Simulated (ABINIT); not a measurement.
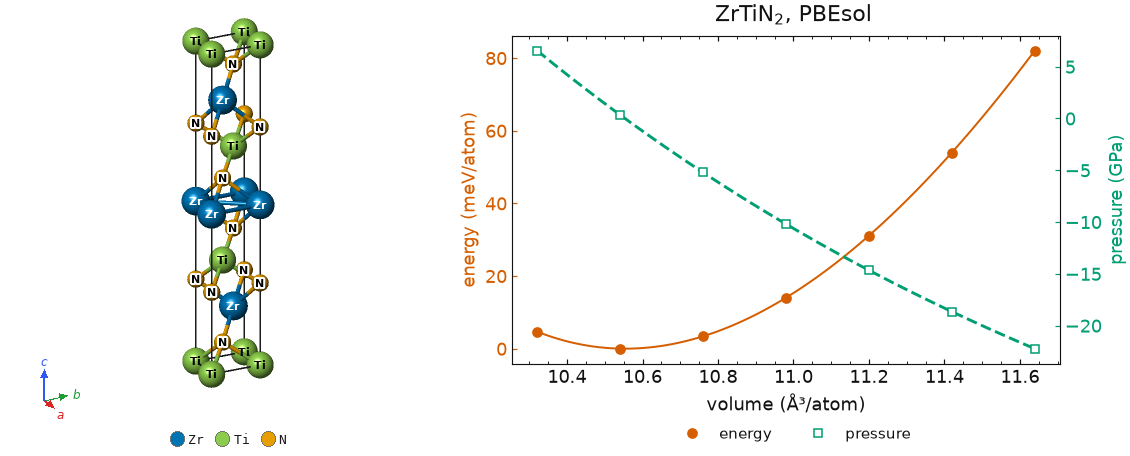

The plot gives the computed energy and pressure against volume for ZrTiN₂, space group R-3m (No. 166). The conventional cell is drawn beside the plot.

Cell as given: a = 5.431 Å, b = 5.431 Å, c = 5.431 Å, α = 33.69°, β = 33.69°, γ = 33.69°; 4 atoms.

Method: plane-wave DFT, no spin polarisation; energies at scaled volumes of the given cell, shape and fractions fixed, counted from the fit's minimum, third-order Birch-Murnaghan fit (ABINIT 10.8.3). Level: PBEsol.

k mesh 10×10×10; occupations Fermi–Dirac; smearing width 0.05 eV; potentials PseudoDojo NC SR PBEsol v0.4.1 standard; wave cutoff 1143 eV.

Q: How stiff is the solid, and where is its volume at rest?

A: A third-order Birch–Murnaghan fit gives V0 = 10.55 Å³/atom, B0 = 280 GPa and B′ = 4.3.

Q: How does the pressure vary with volume?

A: It falls from 6.53 GPa at volume 10.32 Å³/atom to −22.23 GPa at 11.64 Å³/atom, and changes sign near 10.55 Å³/atom.

Limits of the calculation: pressures at fixed basis lie under the slope of the energies; shape and atomic fractions are frozen while scaling, which makes layered, chain and framework solids too stiff.

Run time: the PBEsol equation of state behind this (4 atoms in its input) took 31 min of wall time on 4 MPI ranks of Intel Xeon 6975P-C (Granite Rapids). Launch command: `mpirun --bind-to none -np 4 abinit run.abi > log 2>&1`. The host was shared with other jobs, which can slow a run.
